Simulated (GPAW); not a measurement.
**Near-edge structure at the Mg K edge of Mg2Ge (Fm-3m)**

Aim: the near-edge shape at the Mg K edge of Mg2Ge (Fm-3m), and what the core hole does to it.

Program: GPAW 26.7.0. Level of theory: X-ray absorption from dipole matrix elements to empty bands, plane-wave PAW revPBE. Results are calculated unless marked as measured.

The database entry behind the starting cell differs from later determinations by our own check (0.1 to 0.3 % short, probably kX units), so it need not match the best structure at ambient conditions.

## (1) Set-up

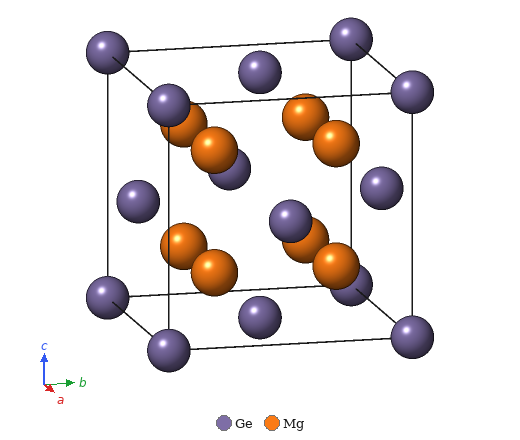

The starting structure, seen slightly off an axis (germanium purple, magnesium orange). This picture shows the conventional cell, with its axes. Some periodic images of atoms are drawn too.

Structure file:

```
Ge Mg
1.0
     0.00000    3.18900    3.18900
     3.18900    0.00000    3.18900
     3.18900    3.18900    0.00000
Ge Mg
1 2
Direct
  0.00000 0.00000 0.00000
  0.75000 0.75000 0.75000
  0.25000 0.25000 0.25000
```

## (2) The field without a hole

A plain self-consistent run shows whether there is a gap, which decides the set-up of the core-hole run.

scf.py reads:

```python
import numpy as np
from ase import Atoms
from ase.parallel import parprint, paropen
from gpaw import GPAW, PW, FermiDirac, Mixer, MixerDif, setup_paths
from gpaw.test import gen
setup_paths.insert(0, '.')
gen('Mg', name='nch1s', xcname='revPBE', corehole=(1, 0, 0), write_xml=True)
from gpaw.mpi import world
world.barrier()

atoms = Atoms('GeMg2',
    cell=[[0, 3.189, 3.189],
     [3.189, 0, 3.189],
     [3.189, 3.189, 0]],
    scaled_positions=[[0, 0, 0],
     [0.75, 0.75, 0.75],
     [0.25, 0.25, 0.25]],
    pbc=True)
atoms.calc = calc = GPAW(legacy_gpaw=True, mode=PW(430), xc='revPBE', setups={1: 'nch1s'},
    kpts={'size': (7, 7, 7), 'gamma': True}, occupations=FermiDirac(0.05),
    charge=0, mixer=Mixer(0.1, 5, 50), maxiter=150,
    convergence={'density': 0.0001}, txt='scf.txt')
energy = atoms.get_potential_energy() + calc.get_reference_energy()
ef = calc.get_fermi_level()
out = dict(energy=energy, fermi=ef, forces=atoms.get_forces().tolist())
parprint(f'all-electron energy {energy:.4f} eV, Fermi level {ef:.4f} eV')
ev = np.array([[calc.get_eigenvalues(k, s) for k in range(len(calc.get_ibz_k_points()))] for s in range(calc.get_number_of_spins())])
out['homo'], out['lumo'], out['counts'] = ev[ev < ef].max(), ev[ev > ef].min(), sorted(set((ev < ef).sum((0, 2)).tolist()))
out['filled'] = (ev[:, 0] < ef).sum(1).tolist()
import json
with paropen('out.json', 'w') as f:
    json.dump(out, f)
```

Launch:

```sh
OMP_NUM_THREADS=1 mpirun -n 4 gpaw python scf.py
```

Numbers of over 12 decimals in the logs are rounded to 6 here.

The log of the run:

```text
Input parameters:
  convergence: {density: 0.0001}
  kpts: {gamma: True,
         size: (7, 7, 7)}
  maxiter: 150
  mixer: {backend: pulay,
          beta: 0.1,
          method: separate,
          nmaxold: 5,
          weight: 50}
  mode: {ecut: 430.0,
         name: pw}
  occupations: {fixmagmom: False,
                name: fermi-dirac,
                width: 0.05}
  setups: {1: nch1s}
  xc: revPBE

Initialize ...

[... PAW data sets ...]

Reference energy: -68005.686659  # eV

Spin-paired calculation

[... convergence settings ...]
Symmetries present (total): 24
  [... symmetry matrices ...]

343 k-points: 7 x 7 x 7 Monkhorst-Pack grid
20 k-points in the irreducible part of the Brillouin zone
       k-points in crystal coordinates                weights
   0:     0.00000000    0.00000000    0.00000000          1/343
   1:     0.14285714    0.14285714    0.00000000          6/343
   2:     0.14285714    0.14285714    0.14285714          8/343
   3:     0.28571429    0.14285714    0.14285714         12/343
   4:     0.28571429    0.28571429    0.00000000          6/343
   5:     0.28571429    0.28571429    0.14285714         24/343
   6:     0.28571429    0.28571429    0.28571429          8/343
   7:     0.42857143   -0.28571429   -0.28571429         12/343
   8:     0.42857143    0.28571429   -0.42857143         48/343
   9:     0.42857143    0.28571429   -0.28571429         24/343
          ...
  19:     0.42857143    0.42857143    0.42857143          8/343

Wave functions: Plane wave expansion
  Cutoff energy: 430.000 eV
  Number of coefficients (min, max): 1298, 1363
  Pulay-stress correction: 0.000000 eV/Ang^3 (de/decut=0.000000)
  Using FFTW library
  Wavefunction extrapolation:
    Improved wavefunction reuse through dual PAW basis

Occupation numbers: Fermi-Dirac:
  width: 0.0500  # eV

Eigensolver
   Davidson(niter=2)

Densities:
  Coarse grid: 24*24*24 grid
  Fine grid: 48*48*48 grid
  Total Charge: 0.000000

Density mixing:
  Method: separate
  Backend: pulay
  Linear mixing parameter: 0.1
  old densities: 5
  Width of damping distribution: 1.1
  Damping of long wavelength oscillations: 50

[... Hamiltonian set-up ...]
Number of atoms: 3
Number of atomic orbitals: 20
Number of bands in calculation: 19
Number of valence electrons: 24
Bands to converge: occupied

... initialized

Initializing position-dependent things.

Density initialized from atomic densities
Creating initial wave functions:
  19 bands from LCAO basis set

                      Mg

            Mg

       Ge

Atomic positions and initial magnetic moments

Positions:
   0 Ge     0.000000    0.000000    0.000000    ( 0.0000,  0.0000,  0.0000)
   1 Mg     4.783500    4.783500    4.783500    ( 0.0000,  0.0000,  0.0000)
   2 Mg     1.594500    1.594500    1.594500    ( 0.0000,  0.0000,  0.0000)

Unit cell:
           periodic     x           y           z      points  spacing
  1. axis:    yes    0.000000    3.189000    3.189000    24     0.1534
  2. axis:    yes    3.189000    0.000000    3.189000    24     0.1534
  3. axis:    yes    3.189000    3.189000    0.000000    24     0.1534

  Lengths:   4.509927   4.509927   4.509927
  Angles:   60.000000  60.000000  60.000000

Effective grid spacing dv^(1/3) = 0.1674

iter:   1    -8.077178
iter:   2    -7.997079   -0.54  -1.16
iter:   3    -7.832570   -0.88  -1.23
iter:   4    -7.844139   -1.44  -1.66
iter:   5    -7.845280   -1.92  -1.88
iter:   6    -7.845241c  -2.33  -2.74
iter:   7    -7.845004c  -3.95  -2.83
iter:   8    -7.844896c  -4.74  -3.02
iter:   9    -7.844910c  -5.26  -3.43
iter:  10    -7.844901c  -5.83  -4.13c
iter:  11    -7.844902c  -6.98  -4.32c
iter:  12    -7.844903c  -7.69c -4.75c

Converged after 12 iterations.

Dipole moment: (0.000000, 0.000000, 0.000000) |e|*Ang

Energy contributions relative to reference atoms: (reference = -68005.686659)

Kinetic:        +12.817819
Potential:       -8.269768
External:        +0.000000
XC:             -12.376266
Entropy (-ST):   -0.000696
Local:           -0.016339
SIC:             +0.000000
--------------------------
Free energy:     -7.845250
Extrapolated:    -7.844903

Showing only first 2 kpts
 Kpt  Band  Eigenvalues  Occupancy
  0    10      4.62556    1.84992
  0    11      4.62556    1.84992
  0    12      5.78319    0.00000
  0    13      7.46014    0.00000

  1    10      3.99611    2.00000
  1    11      3.99611    2.00000
  1    12      6.78652    0.00000
  1    13      7.17279    0.00000

Fermi level: 4.75114

Gap: 0.281 eV
Transition (v -> c):
  (s=0, k=0, n=11, [0.00, 0.00, 0.00]) -> (s=0, k=16, n=12, [0.43, 0.43, 0.00])
Direct/indirect transitions are different
Direct gap: 1.158 eV
Transition at: (s=0, k=0, n=11, [0.00, 0.00, 0.00])

Forces in eV/Ang:
  0 Ge    0.00000   -0.00000    0.00000
  1 Mg    0.00000    0.00000    0.00000
  2 Mg   -0.00000   -0.00000   -0.00000
Scalar-relativistic atomic revPBE calculation for Mg (Magnesium, Z=12)
Core hole in 1s state (1s occupation: 2.0)
450 radial gridpoints.
|------------------------------------------------|
|------------------------------------------------|
[... the atom generator's iteration count ...]

Energy contributions:
-------------------------
Kinetic:     +200.569108
XC:           -16.421278
Potential:   -384.499209
-------------------------
Total:       -200.351379

state      eigenvalue         ekin         rmax
-----------------------------------------------
1s^2.0 :   -46.300949    67.557884        0.085
2s^2.0 :    -2.938462     8.693841        0.547
2p^6.0 :    -1.712536     7.798470        0.479
3s^2.0 :    -0.172040     0.637418        2.581
3p^0.0 :    -0.049218     0.323629        3.460
-----------------------------------------------
(units: Bohr and Hartree)

Generating PAW setup
Kinetic energy of the core from tauc = 135.363916
Cutoffs:
rc(s)=2.060
rc(p)=2.050
rc(d)=1.960
rc(vbar)=2.000
rc(comp)=1.950
rc(nct)=2.060

Kinetic energy of the core states: 135.115767
Charge: 0.0
Core electrons: 2.0
Valence electrons: 10.0
Pseudo-core charge: 0.000000
Shape function alpha=2.630
Pseudo-electron charge 2.885420
state    eigenvalue         norm
--------------------------------
2s(2) :    -2.938462     0.140624
3s(2) :    -0.172040     1.006689
2p(6) :    -1.712536     0.098465
3p(0) :    -0.049218     0.994230
*d    :     0.000000
--------------------------------

Diagonalizing with gridspacing h=0.050

state   all-electron     PAW
-------------------------------
2s:      -2.938462    -2.939045
2p:      -1.712536    -1.713371
*d:                    0.028244
*f:                    0.064252
-------------------------------
all-electron energy -68013.5316 eV, Fermi level 4.7511 eV
```

The job ended after 4.7 s (4 MPI ranks of Arm Neoverse V2, shared host; peak memory 0.18 GiB; 18 s of CPU time).

The mesh shows a gap of only 0.28 eV, so the system is treated as a metal and the core electron is put at the Fermi level (neutral cell).

## (3) Spectrum without a core hole, Mg atom 2

This cheap baseline ignores the attraction of the hole: it shows the absorber's empty states as they are in the ground state. The data set with a hole of occupation 0 only carries the core orbital.

The absorber has 4 Ge at 2.76 Å and 6 Mg at 3.19 Å (10-fold, site symmetry -43m).

xas.py reads:

```python
import numpy as np
from ase import Atoms
from ase.parallel import parprint, paropen
from gpaw import GPAW, PW, FermiDirac, Mixer, MixerDif, setup_paths
from gpaw.test import gen
setup_paths.insert(0, '.')
gen('Mg', name='nch1s', xcname='revPBE', corehole=(1, 0, 0), write_xml=True)
from gpaw.mpi import world
world.barrier()

atoms = Atoms('GeMg2',
    cell=[[0, 3.189, 3.189],
     [3.189, 0, 3.189],
     [3.189, 3.189, 0]],
    scaled_positions=[[0, 0, 0],
     [0.75, 0.75, 0.75],
     [0.25, 0.25, 0.25]],
    pbc=True)
atoms.calc = calc = GPAW(legacy_gpaw=True, mode=PW(430), xc='revPBE', setups={1: 'nch1s'},
    kpts={'size': (9, 9, 9), 'gamma': True}, occupations=FermiDirac(0.1),
    charge=0, mixer=Mixer(0.1, 5, 50), maxiter=150,
    convergence={'density': 0.0001}, txt='scf.txt')
energy = atoms.get_potential_energy() + calc.get_reference_energy()
ef = calc.get_fermi_level()
out = dict(energy=energy, fermi=ef, forces=atoms.get_forces().tolist())
parprint(f'all-electron energy {energy:.4f} eV, Fermi level {ef:.4f} eV')
ev = np.array([[calc.get_eigenvalues(k, s) for k in range(len(calc.get_ibz_k_points()))] for s in range(calc.get_number_of_spins())])
out['homo'], out['lumo'], out['counts'] = ev[ev < ef].max(), ev[ev > ef].min(), sorted(set((ev < ef).sum((0, 2)).tolist()))
out['filled'] = (ev[:, 0] < ef).sum(1).tolist()

from ase.units import Ha
from gpaw.xas import dipole_matrix_elements
nb = int(calc.get_number_of_electrons() / 2) + 42
top, nb = nb, nb + 8 + nb // 12
nscf = calc.fixed_density(kpts={'size': (6, 6, 6), 'gamma': True}, nbands=nb,
    convergence={'bands': top, 'eigenstates': 1e-5}, maxiter=60, txt='nscf.txt')
cell = atoms.cell.array
ops = [cell.T @ U.T @ np.linalg.inv(cell.T) for U in nscf.wfs.kd.symmetry.op_scc]
E = np.arange(-25, 34, 0.1)
fwhm = np.interp(E, [4, 25], [0.9, 3.5])
Y, X, zero, highest = 0, 0, 1e9, 1e9
for spin in range(nscf.get_number_of_spins()):
    wfs = nscf.wfs
    A = dipole_matrix_elements(wfs.setups[1])
    eps = np.zeros((wfs.kd.nibzkpts, nb))
    d = np.zeros((3, A.shape[1], wfs.kd.nibzkpts, nb), complex)
    for kpt in wfs.kpt_u:
        if kpt.s == spin and 1 in kpt.P_ani:
            eps[kpt.k] = kpt.eps_n * Ha
            d[:, :, kpt.k] = (kpt.weight * wfs.nspins / 2) ** 0.5 * np.inner(A, kpt.P_ani[1])
    world.sum(eps)
    world.sum(d)
    T = np.einsum('amkn,bmkn->abkn', d, d.conj()).real
    T = sum(np.einsum('ai,ijkn,bj->abkn', R, T, R) for R in ops) / len(ops)
    empty = eps > ef
    zero, highest = min(zero, eps[empty].min()), min(highest, eps[:, top - 1].min())
    lines = [(eps, T, empty)] if spin == 0 else lines + [(eps, T, empty)]
for eps, T, empty in lines:
    f = np.einsum('aakn->akn', T).reshape(3, -1)
    x = eps.ravel() - zero
    w = np.interp(x, E, fwhm) / 2.35482
    g = np.exp(-0.5 * ((E[:, None] - x) / w) ** 2) / (w * (2 * np.pi) ** 0.5)
    Y = Y + (f * empty.ravel()) @ g.T
    X = X + (f * ~empty.ravel()) @ g.T
out.update(E=E.round(2).tolist(), xas=Y.tolist(), xes=X.tolist(), zero=zero, valid=highest - zero, nk=len(eps), nb=nb)
for i in range(0, len(E), 10):
    parprint(f'{E[i]:7.2f}', *(f'{v:10.3e}' for v in Y[:, i]))
import json
with paropen('out.json', 'w') as f:
    json.dump(out, f)
```

Launch:

```sh
OMP_NUM_THREADS=1 mpirun -n 4 gpaw python xas.py
```

The log of the run:

```text
Input parameters:
  convergence: {density: 0.0001}
  kpts: {gamma: True,
         size: (9, 9, 9)}
  maxiter: 150
  mixer: {backend: pulay,
          beta: 0.1,
          method: separate,
          nmaxold: 5,
          weight: 50}
  mode: {ecut: 430.0,
         name: pw}
  occupations: {fixmagmom: False,
                name: fermi-dirac,
                width: 0.1}
  setups: {1: nch1s}
  xc: revPBE

Initialize ...

[...]
*d    :     0.000000
--------------------------------

Diagonalizing with gridspacing h=0.050

state   all-electron     PAW
-------------------------------
2s:      -2.938462    -2.939045
2p:      -1.712536    -1.713371
*d:                    0.028244
*f:                    0.064252
-------------------------------
all-electron energy -68013.5394 eV, Fermi level 4.7604 eV
[...]
32.00  8.690e-06  8.690e-06  8.690e-06
  33.00  9.576e-06  9.576e-06  9.576e-06
[key lines of the parts left out:]
Converged after 12 iterations.
Dipole moment: (0.000000, 0.000000, 0.000000) |e|*Ang
Free energy:     -7.855525
Fermi level: 4.76041
```

Elapsed: 11 s, on 4 MPI ranks; peak memory 0.21 GiB; 44 s of CPU time.

The Mg K spectrum, Mg atom 2, no core hole (energy from the lowest empty level; intensity scaled to a mean of 1 over the first 20 eV):

| E (eV) | intensity |
| --- | --- |
| -2.0 | 0.00 |
| -0.5 | 0.01 |
| 1.0 | 0.24 |
| 2.5 | 0.88 |
| 4.0 | 0.71 |
| 5.5 | 1.02 |
| 7.0 | 0.66 |
| 8.5 | 0.81 |
| 10.0 | 1.28 |
| 11.5 | 1.37 |
| 13.0 | 1.65 |
| 14.5 | 1.02 |
| 16.0 | 1.29 |
| 17.5 | 1.07 |
| 19.0 | 0.94 |
| 20.5 | 0.93 |
| 22.0 | 0.78 |
| 23.5 | 0.83 |
| 25.0 | 0.98 |
| 26.5 | 0.88 |
| 28.0 | 0.74 |
| 29.5 | 0.79 |

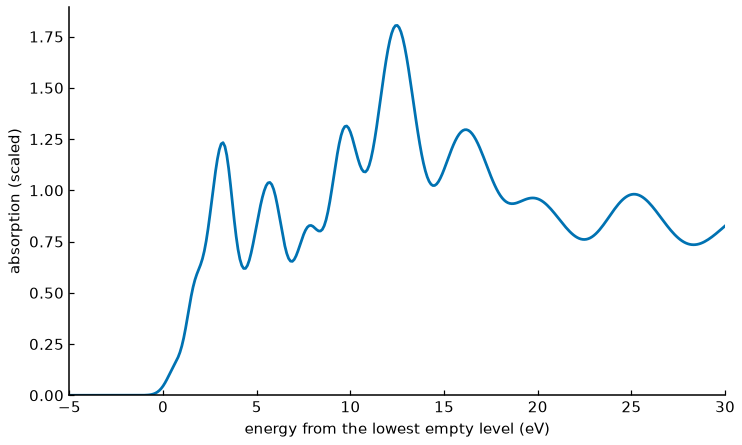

The Mg K edge, Mg atom 2, no core hole: main maxima at 9.8, 12.5 and 16.2 eV.

Main maxima below 24 eV (height): 3.2 eV (1.23), 5.7 eV (1.04), 9.8 eV (1.31), 12.5 eV (1.80) and 16.2 eV (1.30). A K edge sees empty p states on the absorber.

The same matrix elements for filled bands give the Mg K emission of Mg atom 2 (ground-state approximation; energy from the lowest empty level, largest value 1):

| E (eV) | emission |
| --- | --- |
| -24.0 | 0.00 |
| -22.5 | 0.00 |
| -21.0 | 0.00 |
| -19.5 | 0.00 |
| -18.0 | 0.00 |
| -16.5 | 0.00 |
| -15.0 | 0.00 |
| -13.5 | 0.00 |
| -12.0 | 0.00 |
| -10.5 | 0.00 |
| -9.0 | 0.16 |
| -7.5 | 0.03 |
| -6.0 | 0.00 |
| -4.5 | 0.29 |
| -3.0 | 0.49 |
| -1.5 | 0.91 |
| 0.0 | 0.07 |
| 1.5 | 0.00 |
| 3.0 | 0.00 |

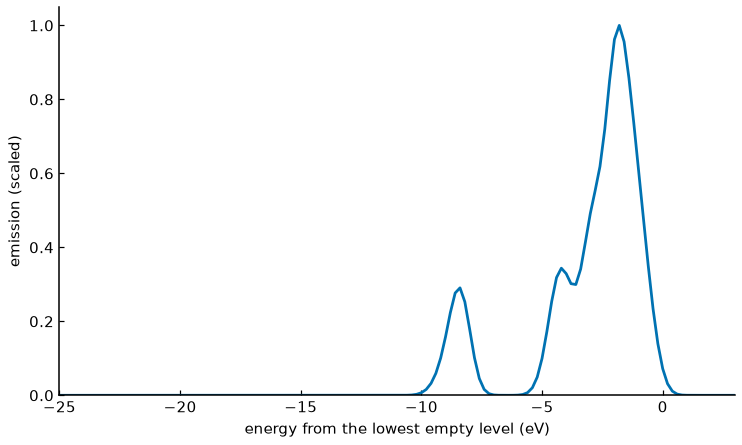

X-ray emission from the filled bands.

Emission maxima: -8.4 eV (0.29) and -1.8 eV (1.00).

## (4) Supercell without a hole, the energy reference

The photon energy needs a difference of total energies, so the cell and mesh of the coming hole run are first run without a hole.

scf.py, as its differences from that of step 2:

```diff
@@ -10,12 +10,27 @@
 
-atoms = Atoms('GeMg2',
-    cell=[[0, 3.189, 3.189],
-     [3.189, 0, 3.189],
-     [3.189, 3.189, 0]],
+atoms = Atoms('Ge6Mg12',
+    cell=[[3.189, 6.378, 3.189],
+     [6.378, -3.189, -3.189],
+     [3.189, 3.189, -6.378]],
     scaled_positions=[[0, 0, 0],
-     [0.75, 0.75, 0.75],
-     [0.25, 0.25, 0.25]],
+     [0.5, 0.16666667, 0.16666667],
+     [0, 0.33333333, 0.33333333],
+     [0.5, 0.5, 0.5],
+     [0, 0.66666667, 0.66666667],
+     [0.5, 0.83333333, 0.83333333],
+     [0.125, 0.375, 0.625],
+     [0.625, 0.54166667, 0.79166667],
+     [0.125, 0.70833333, 0.95833333],
+     [0.625, 0.875, 0.125],
+     [0.125, 0.04166667, 0.29166667],
+     [0.625, 0.20833333, 0.45833333],
+     [0.375, 0.125, 0.875],
+     [0.875, 0.29166667, 0.04166667],
+     [0.375, 0.45833333, 0.20833333],
+     [0.875, 0.625, 0.375],
+     [0.375, 0.79166667, 0.54166667],
+     [0.875, 0.95833333, 0.70833333]],
     pbc=True)
-atoms.calc = calc = GPAW(legacy_gpaw=True, mode=PW(430), xc='revPBE', setups={1: 'nch1s'},
-    kpts={'size': (7, 7, 7), 'gamma': True}, occupations=FermiDirac(0.05),
+atoms.calc = calc = GPAW(legacy_gpaw=True, mode=PW(430), xc='revPBE', setups={6: 'nch1s'},
+    kpts={'size': (3, 3, 3), 'gamma': True}, occupations=FermiDirac(0.1),
     charge=0, mixer=Mixer(0.1, 5, 50), maxiter=150,
```

Launch:

```sh
OMP_NUM_THREADS=1 mpirun -n 4 gpaw python scf.py
```

The log of the run:

```text
Input parameters:
  convergence: {density: 0.0001}
  kpts: {gamma: True,
         size: (3, 3, 3)}
  maxiter: 150
  mixer: {backend: pulay,
          beta: 0.1,
          method: separate,
          nmaxold: 5,
          weight: 50}
  mode: {ecut: 430.0,
         name: pw}
  occupations: {fixmagmom: False,
                name: fermi-dirac,
                width: 0.1}
  setups: {6: nch1s}
  xc: revPBE

Initialize ...

[...]
2s(2) :    -2.938462     0.140624
3s(2) :    -0.172040     1.006689
2p(6) :    -1.712536     0.098465
3p(0) :    -0.049218     0.994230
*d    :     0.000000
--------------------------------

Diagonalizing with gridspacing h=0.050

state   all-electron     PAW
-------------------------------
2s:      -2.938462    -2.939045
2p:      -1.712536    -1.713371
*d:                    0.028244
*f:                    0.064252
-------------------------------
all-electron energy -408081.1822 eV, Fermi level 4.8319 eV
[key lines of the parts left out:]
Converged after 21 iterations.
Dipole moment: (-0.000000, -0.000000, -0.000000) |e|*Ang
Free energy:    -47.077305
Fermi level: 4.83191
```

Elapsed: 73 s, on 4 MPI ranks; peak memory 0.31 GiB; 4.9 min of CPU time.

Reference energy: -408081.182 eV with the cores included.

(Continued in part 2 of 3.)

[Banner, clock and machine lines of the logs are left out without a mark of their own.]

[Logs are printed without paths, hosts, clocks, repeated set-up lines and the standing remarks that a program may print on its own settings, such as how far it seeks lower states.]

[Hosts, paths, dates, database ids (printed as entryN), source tags and the programs' standing remarks are cut or masked in the printed files.]

[Lists of maxima count a maximum above −3 eV only where it reaches 4 % of the highest in the window and stands out from its surroundings by 2 % of it (1.5 % where it reaches 55 %); shoulders and weaker maxima are passed over, and of the rest the first, up to two pre-edge ones and the few strongest are named.]
